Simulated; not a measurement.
# Neighbours in Ta₂Cd₂O₇, shell by shell

Ta₂Cd₂O₇, cubic, space group Fd3̄m (No. 227); a = 10.360 Å. The picture shows the structure after relaxing cell and atoms with r²SCAN with rVV10 dispersion.

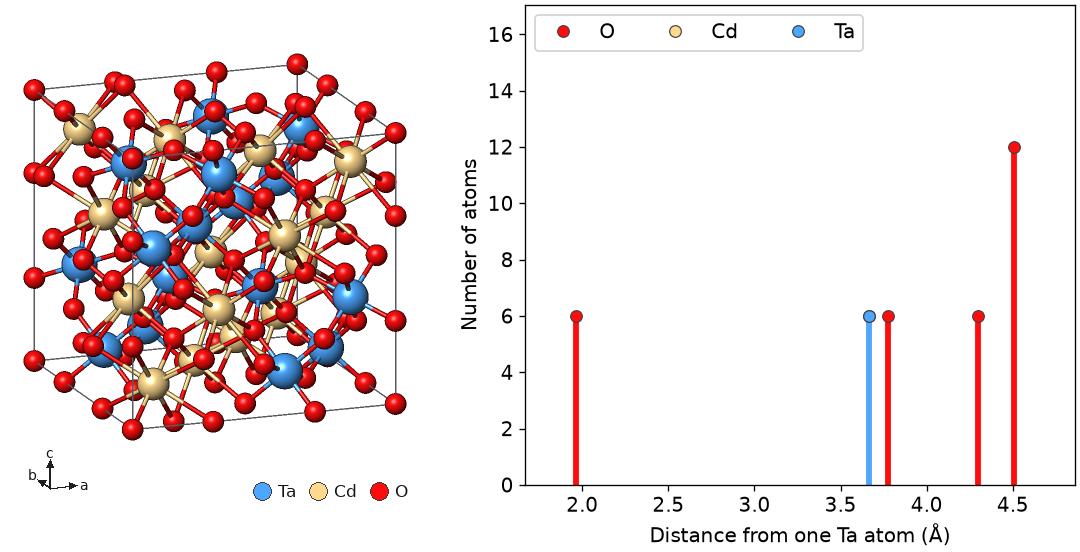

Counting outward from one Ta, the atoms come in shells: 6 O at 1.96 Å, 6 Cd at 3.66 Å, 6 Ta at 3.66 Å and 6 O at 3.77 Å. A pair distribution function has its peaks at these distances, each broadened by the atoms' motion. The nearest other Ta atoms lie 3.66 Å away, 1.86 times as far as the first shell.

| distance (Å) | element | atoms |
| --- | --- | --- |
| 1.964 | O | 6 |
| 3.663 | Cd | 6 |
| 3.663 | Ta | 6 |
| 3.775 | O | 6 |
| 4.295 | O | 6 |
| 4.506 | O | 12 |

The run (cell relaxation, r2SCAN+rVV10, Ta2Cd2O7, 22 atoms, k-mesh 4×4×4, cutoff 500 eV) took 44 s on 8 threads of Arm Neoverse V1, shared host.
